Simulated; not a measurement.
# Single-point calculation of Fe$_{3}$Ge

System: Fe$_{3}$Ge (4 atoms in the cell).
Method: DFT, PBEsol, plane waves, PAW, no spin polarisation.

The structure derives from a Materials Project entry. Figures and captions count atoms from 1; the log counts them from 0 in places.

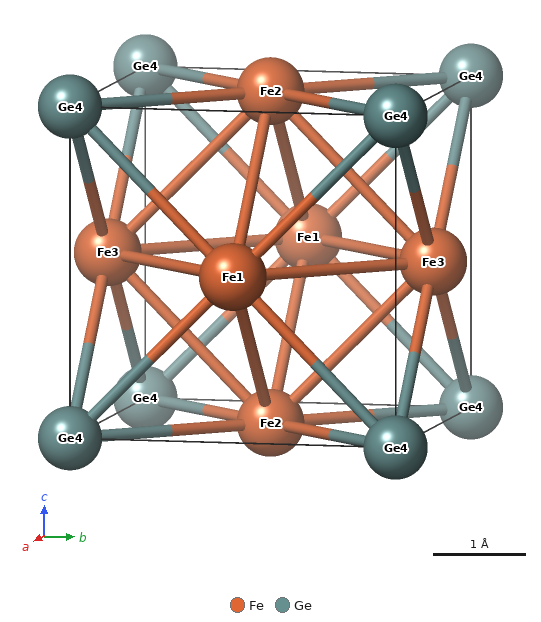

The input geometry (ball-and-stick view of the cell of the calculation, seen slightly off an axis; atoms are numbered from 1 in the order of the input). Near neighbours in the crystal (not all of them lie inside the picture): Fe has 8 Fe at 2.59 Å and 4 Ge at 2.59 Å; Ge has 12 Fe at 2.59 Å.

**Input**
```yaml
crystal:
  lattice:
    - [3.66050052, 0.0, 0.0]
    - [0.0, 3.66050052, 0.0]
    - [0.0, 0.0, 3.66050052]
  atoms:
    - { symbol: Fe, position: [0.0, 0.5, 0.5] }
    - { symbol: Fe, position: [0.5, 0.5, 0.0] }
    - { symbol: Fe, position: [0.5, 0.0, 0.5] }
    - { symbol: Ge, position: [0.0, 0.0, 0.0] }
kpoints:
  mp_grid: { grid: [9, 9, 9] }
scf:
  occupations: { method: fermi_dirac, width: 0.03 }
  lower_state_search: "off"
  mixing: { preconditioner: kerker_dos }
hamiltonian:
  xc: pbesol
  pseudopotentials: { kind: paw }
output:
  forces: true
  stress: true
  eigenvalues: true
```

Run on 2 threads of Arm Neoverse V2, 24 GiB of memory available, shared host.

Run as:
```bash
dft run input.yaml --threads 2 --pin off --max-ram 6144MiB --backend cpu --events-out ev --progress --plain --runs-dir out
```

**What the program printed**
```
Engine: dft, aarch64-unknown-linux-gnu
Pseudopotentials: kind: paw
Pseudopotential: Fe, paw, valence charge 16, recommended cutoff 420 eV (normal), Fe.paw
Pseudopotential: Ge, paw, valence charge 14, recommended cutoff 420 eV (normal), Ge.paw
Functional definition: PBEsol
  exchange = pbesol_x
  correlation = pbesol_c
Crystal: 4 atoms, lattice volume = 49.048 Å³
Basis set: ecut = 420 eV, 949 PW (Γ), exchange–correlation on 50×50×50 points (8 copies of the dense FFT grid, shifted against one another)
Bands: 38, of which v1, the nominal top of the filled ones, is band 31 counted from 1 (30 counted from 0)
Symmetry: 48 space group operations
Space group: Pm-3m (ITA 221), of the structure as read, at distance tolerance 3.7e-5 Å
k-points: 35 of 729
Non-local potential: Fe, projectors of the file, l = 0: 3, l = 1: 2, l = 2: 3, l = 3: 1
Non-local potential: Ge, projectors of the file, l = 0: 2, l = 1: 2, l = 2: 3, l = 3: 1
PAW form: soft (Blöchl's): semilocal exchange-correlation on the pseudo side does not see the compensation charge
PAW frozen core: Fe, regenerated for the run's functional, and the local potential with it (the file was generated under x = pbe(κ = 0.804, μ = 0.2195149727645171), c = pbe(β = 0.06672455060314922))
PAW frozen core: Ge, regenerated for the run's functional, and the local potential with it (the file was generated under x = pbe(κ = 0.804, μ = 0.2195149727645171), c = pbe(β = 0.06672455060314922))
PAW one-centre angular grid: Fe, 590 points (default); XC on 64 Gauss nodes
PAW one-centre angular grid: Ge, 590 points (default); XC on 64 Gauss nodes
Initial density: superposition of atomic densities (neutral atoms: chi_scale 0, normalization atom), corrected by the library's trained network
Initial wavefunctions: pseudopotential atomic-orbital guess
Functional: x = pbesol(κ = 0.804, μ = 0.12345679012345678), c = pbesol(β = 0.046)
SCF iter   1: F=—  HF=-17599.148696 eV  |F-HF|=—  |Δ(HF+E_count)|=         —  Δρ=1.83e-2  dr2=1.06e-1  ethr=1.77e-3  ⟨swp⟩=5.6  Hψ=4328  notcnv=0
SCF iter   2: F=—  HF=-17599.137084 eV  |F-HF|=—  |Δ(HF+E_count)|=   1.16e-2  Δρ=9.52e-3  dr2=3.27e-2  ethr=1.72e-4  ⟨swp⟩=2.0  Hψ=2141  notcnv=0  defer=20
SCF iter   3: F=—  HF=-17599.131191 eV  |F-HF|=—  |Δ(HF+E_count)|=   5.89e-3  Δρ=6.39e-3  dr2=1.73e-2  ethr=5.27e-5  ⟨swp⟩=1.0  Hψ=1310  notcnv=0  defer=20
SCF iter   4: F=—  HF=-17599.128764 eV  |F-HF|=—  |Δ(HF+E_count)|=   2.43e-3  Δρ=2.73e-3  dr2=1.44e-3  ethr=2.79e-5  ⟨swp⟩=2.0  Hψ=1920  notcnv=0  defer=20
SCF iter   5: F=—  HF=-17599.130908 eV  |F-HF|=—  |Δ(HF+E_count)|=   2.14e-3  Δρ=1.60e-3  dr2=6.19e-4  ethr=2.32e-6  ⟨swp⟩=2.0  Hψ=2210  notcnv=0  defer=20
SCF iter   6: F=—  HF=-17599.130914 eV  |F-HF|=—  |Δ(HF+E_count)|=   6.42e-6  Δρ=8.38e-4  dr2=4.03e-4  ethr=9.99e-7  ⟨swp⟩=2.0  Hψ=2116  notcnv=0  defer=20
SCF iter   7: F=—  HF=-17599.130874 eV  |F-HF|=—  |Δ(HF+E_count)|=   4.07e-5  Δρ=5.69e-4  dr2=2.55e-4  ethr=6.50e-7  ⟨swp⟩=1.0  Hψ=1310  notcnv=0  defer=20
SCF iter   8: F=—  HF=-17599.130805 eV  |F-HF|=—  |Δ(HF+E_count)|=   6.81e-5  Δρ=3.14e-4  dr2=5.54e-5  ethr=4.11e-7  ⟨swp⟩=1.7  Hψ=1377  notcnv=0  defer=20
SCF iter   9: F=—  HF=-17599.130820 eV  |F-HF|=—  |Δ(HF+E_count)|=   1.43e-5  Δρ=1.68e-4  dr2=1.04e-5  ethr=8.94e-8  ⟨swp⟩=2.1  Hψ=1533  notcnv=0  defer=20
SCF iter  10: F=—  HF=-17599.130819 eV  |F-HF|=—  |Δ(HF+E_count)|=   5.22e-7  Δρ=9.79e-5  dr2=2.52e-6  ethr=1.68e-8  ⟨swp⟩=2.0  Hψ=1370  notcnv=0  defer=20
SCF iter  11: F=—  HF=-17599.130820 eV  |F-HF|=—  |Δ(HF+E_count)|=   2.85e-7  Δρ=5.83e-5  dr2=1.67e-6  ethr=4.07e-9  ⟨swp⟩=2.0  Hψ=1849  notcnv=0  defer=20
SCF iter  12: F=—  HF=-17599.130819 eV  |F-HF|=—  |Δ(HF+E_count)|=   2.99e-7  Δρ=3.35e-5  dr2=7.02e-7  ethr=2.69e-9  ⟨swp⟩=2.0  Hψ=1485  notcnv=0  defer=20
SCF iter  13: F=—  HF=-17599.130819 eV  |F-HF|=—  |Δ(HF+E_count)|=   5.54e-8  Δρ=2.52e-5  dr2=2.95e-7  ethr=1.13e-9  ⟨swp⟩=1.9  Hψ=1412  notcnv=0  defer=20
SCF iter  14: F=-17599.130819 eV  HF=-17599.130819 eV  |F-HF|=5.03e-8  |Δ(HF+E_count)|=   5.03e-8  Δρ=1.55e-5  dr2=8.70e-8  ethr=1.61e-10  ⟨swp⟩=5.2  Hψ=4930  notcnv=0
SCF 1 converged in 14 iterations: F = -17599.130819 eV  dr2 = 8.70e-8
  greatest PAW one-centre occupation: 1.000 electrons in one spin orbital (limit 2), on the Fe atom at site 2 (counted from 0), in its partial waves of l = 0
```

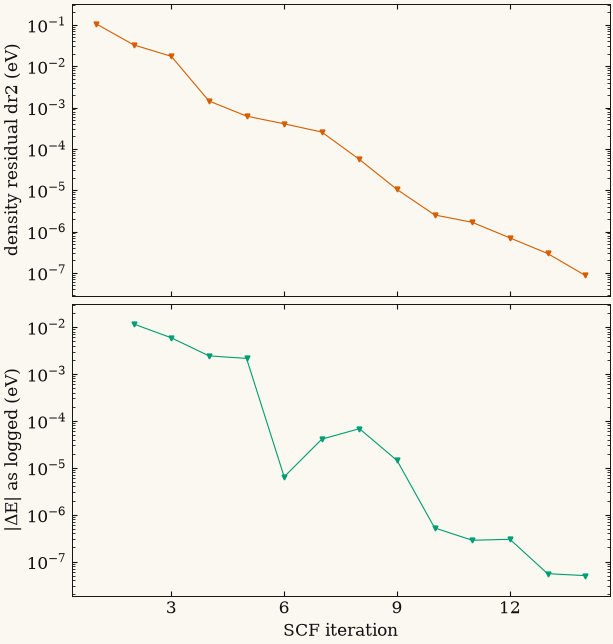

Convergence of the self-consistent field: density residual dr2 and size of the energy change against the SCF iteration. The residual falls at every step.

```
SCF converged after 14 iterations
Free energy (F): -17599.130819 eV
Harris-Foulkes:  -17599.130819 eV  (|F-HF|=5.03e-8)
Internal energy: -17599.088446 eV  (E = F + TS)
E sigma→0 (E₀):  -17599.109633 eV
Entropy (-TS):   -0.042373 eV (-10.593 meV/atom)
Fermi energy:    17.077593 eV
--- Per-component energies (eV) ---
  E_band       = -721.670027
  E_kinetic    = 1167.791402
  E_local      = -8271.791420  (includes V_loc(G=0)·N_el)
  E_nonlocal   = 1077.492442
  E_hartree    = 3515.220451
  E_xc         = -426.515841
  E_vxc        = -519.434710  (∫ρ·V_xc dr)
  E_paw        = -5983.193346  (= ΣΔE_a)
  E_vpaw       = -1206.152344  (= ΣTr[D̂ρ^β])
  E_aug_tail   = 0.002684  (compensation charges beyond the density's cutoff)
  E_ewald      = -8679.550360
  E_core_change = 1.455541  (= ΣΔE_core)
  E_smearing   = -0.042373  (= −TS)
  E_closure    = 0.000000  (closes the sum)
  Σ components = -17599.130819   (vs F -17599.130819, Δ=0.00e0)
--- Forces (eV/Å), atoms counted from 1 ---
  atom   1  Fe     0.00000000     0.00000000     0.00000000
  atom   2  Fe     0.00000000    -0.00000000    -0.00000000
  atom   3  Fe     0.00000000    -0.00000000     0.00000000
  atom   4  Ge    -0.00000000    -0.00000000    -0.00000000
  max |Σ_I F_I| component: 3.06e-28 eV/Å
--- Stress (GPa, compression-positive) ---
      -24.787524      -0.000000       0.000000
       -0.000000     -24.787524       0.000000
        0.000000       0.000000     -24.787524
  P = ⅓ Tr σ = -24.7875 GPa (-247.875 kbar)
--- Band table (eV; the first three rows and the last of 35) ---
  k-point 0: bands = ["-69.3500", "-69.2942", "-69.2942", "-35.6532", "-35.6532", "-35.6532", "-35.4879", "-35.4879", "-35.4879", "-35.4267", "-35.4267", "-35.4267", "-7.2813", "-7.2813", "-7.2739", "-7.2739", "-7.2739", "5.4502", "12.6492", "13.9785", "13.9785", "14.3526", "14.3526", "14.3526", "16.4226", "16.4226", "16.4226", "16.6118", "16.6118", "16.6118", "17.4354", "17.4354", "17.9651", "18.2004", "18.2004", "18.2004", "21.0309", "24.6680"]
  k-point 1: bands = ["-69.3485", "-69.2957", "-69.2942", "-35.6494", "-35.6494", "-35.6469", "-35.4890", "-35.4890", "-35.4882", "-35.4339", "-35.4293", "-35.4293", "-7.2809", "-7.2791", "-7.2738", "-7.2738", "-7.2738", "5.5781", "12.6685", "13.6909", "14.0808", "14.3220", "14.3220", "14.3892", "15.9823", "15.9823", "16.1696", "16.5656", "17.0730", "17.0730", "17.3921", "17.4347", "17.8953", "18.2006", "18.3085", "18.3085", "21.4057", "24.6366"]
  k-point 2: bands = ["-69.3443", "-69.2999", "-69.2942", "-35.6392", "-35.6392", "-35.6288", "-35.4927", "-35.4927", "-35.4891", "-35.4543", "-35.4359", "-35.4359", "-7.2797", "-7.2737", "-7.2736", "-7.2734", "-7.2734", "5.9467", "12.2761", "13.3298", "14.2182", "14.2182", "14.3686", "14.4896", "15.6947", "15.6947", "15.9479", "16.4409", "17.1866", "17.1866", "17.2051", "17.4169", "17.7047", "18.2011", "18.9089", "18.9089", "21.7736", "24.5466"]
  k-point 34: bands = ["-69.3136", "-69.3119", "-69.3119", "-35.7436", "-35.6042", "-35.6034", "-35.6034", "-35.4655", "-35.4655", "-35.4136", "-35.4136", "-35.4129", "-7.2815", "-7.2815", "-7.2815", "-7.2549", "-7.2549", "8.3496", "13.0087", "13.4243", "13.4243", "14.0645", "14.0645", "14.2688", "15.7594", "15.7594", "15.8260", "16.3496", "16.6035", "16.6035", "16.9953", "16.9953", "17.1139", "17.9873", "17.9983", "17.9983", "18.6218", "22.2854"]
```

**Summary**

```csv
quantity,value
outcome,converged
space group (tolerance 0.01 Å),Pm-3m (221)
electrons treated,62
free energy,−17599.1308 eV
Fermi energy,17.078 eV
pressure,−24.79 GPa
largest force (length of the vector),under 0.001 eV/Å
wall time,2.5 s (CPU time 4.8 s)
peak memory,0.35 GiB
```

**Remarks**

Settings chosen away from the usual ones: scf.mixing.preconditioner = "kerker_dos". The run has no spin polarisation, so a magnetic state may lie lower. The cell is under a tension of 25 GPa at this level, so it is not at its equilibrium volume.
